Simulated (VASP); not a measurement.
# Band structure of RhGe

RhGe in the cubic space group P2₁3, a = 5.036 Å. The bands below were taken from an r²SCAN calculation by VASP (6 × 6 × 6 k-points). Dots are the computed points. Zero is the Fermi level.

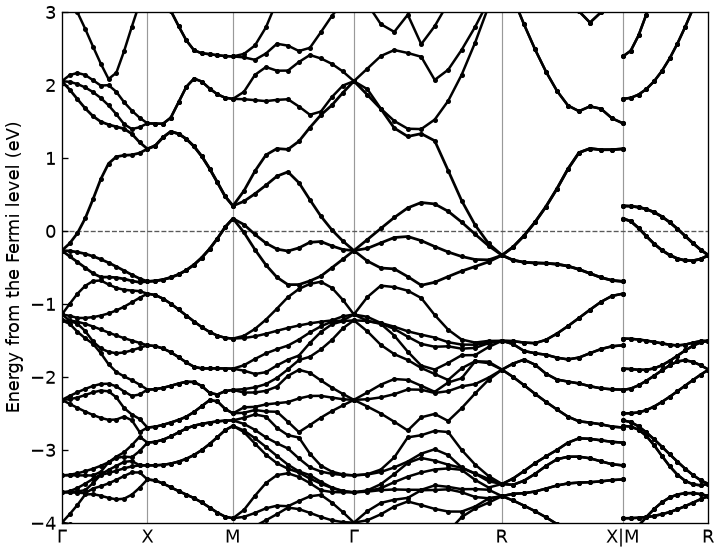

There is no gap: four bands pass through the Fermi level on the path. The lowest of them runs from −0.75 eV between Γ and R (about 45 % of the way from Γ) to 0.17 eV at M. Another, higher up, runs from −0.69 eV at X to 0.17 eV at M. The run leaves out spin–orbit coupling, which splits some of these bands by up to a few tenths of an eV.

Cost of the run (VASP, SCF and bands, r2SCAN, GeRh, 8 atoms, k-mesh 6×6×6, cutoff 410 eV): 5.6 min of wall time on 8 MPI ranks of Intel Xeon Platinum 8259CL at 2.50GHz (Skylake/Cascade Lake), shared host.
